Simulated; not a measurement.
# MnS₂: spin-wave dispersion

MnS₂ in the trigonal space group R3̄m, with a = 3.362 Å and c = 19.585 Å. Magnons computed with PBEsol with a Hubbard term (U − J = 4.0 eV on Mn, a chosen value on which the result depends), from exchange couplings between the atomic moments.

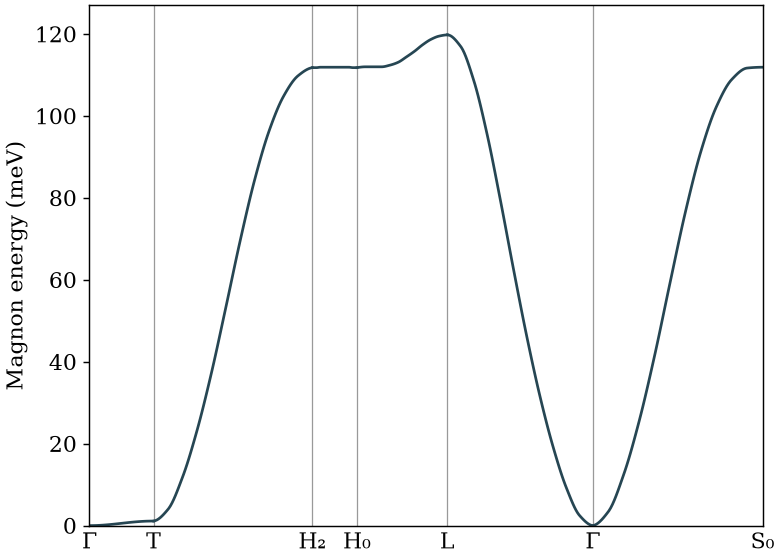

The order computed is ferromagnetic, with moments of 3.39 μB on Mn. It is the lowest of the few orders that were tried for this material, which needn't be the order found in nature. The one branch reaches up to 119.8 meV, at L. From Γ towards T the energy starts as the square of the wavevector, as it should in a ferromagnet. Spin–orbit coupling, which would open a small gap at Γ, and the damping by electron–hole excitations are left out. In a metal that damping can wash out the upper part of the spectrum.

Whether MnS₂ takes this structure at room conditions isn't tested here.

The run (SCF, exchange couplings and bands, from a saved state, PBEsol+U, spin-polarised, MnS2, 3 atoms, k-mesh 10×10×10, cutoff 420 eV) took 8 min on 2 threads of Arm Neoverse V2, shared host. The earlier runs whose files it reads are not counted.
